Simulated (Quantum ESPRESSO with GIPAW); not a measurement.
# CH₃Br: ¹³C shift tensor and powder pattern

CH₃Br in the orthorhombic space group Cmc2₁. The magnetic shielding tensors come from a GIPAW calculation (PBEsol, Quantum ESPRESSO), after the atoms had been relaxed in the given cell. The plot shows what the C site would give in a powder that doesn't spin, from the shielding tensor alone; couplings to other nuclei are left out, and 0.84 ppm of broadening is added. No reference line is used, so all values count from the isotropic shift.

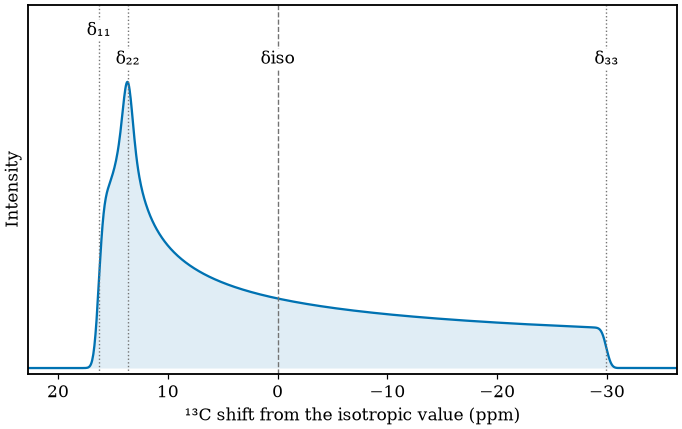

Each C atom has one Br and three H at 1.10 to 1.95 Å. The pattern begins at δ₁₁ = 16.3 ppm, peaks at δ₂₂ = 13.7 ppm and ends at δ₃₃ = −29.9 ppm: the shifts with the field along each of the tensor's own axes. The span is 46.2 ppm. Fast spinning at the magic angle would gather all this into one line at zero, the mean of the three. Spin–orbit coupling, which Br would call for, is left out. Whether CH₃Br takes this structure at room conditions isn't tested here.

Measured cost of this study's runs, whether or not they are used above (PBEsol, H3CBr, 10 atoms, k-mesh 4×4×3, cutoff 65 Ry), all on 4 MPI ranks of Arm Neoverse V2, shared host:

| program | run | wall time |
| --- | --- | --- |
| Quantum ESPRESSO's pw.x | SCF | 25 s |
| Quantum ESPRESSO's gipaw.x | NMR shieldings | 5.5 min |

Each time is that of one step. Some steps read the files of earlier runs, which need not all be listed here.

[This study's Quantum ESPRESSO runs used a patched development version (8.0dev).]
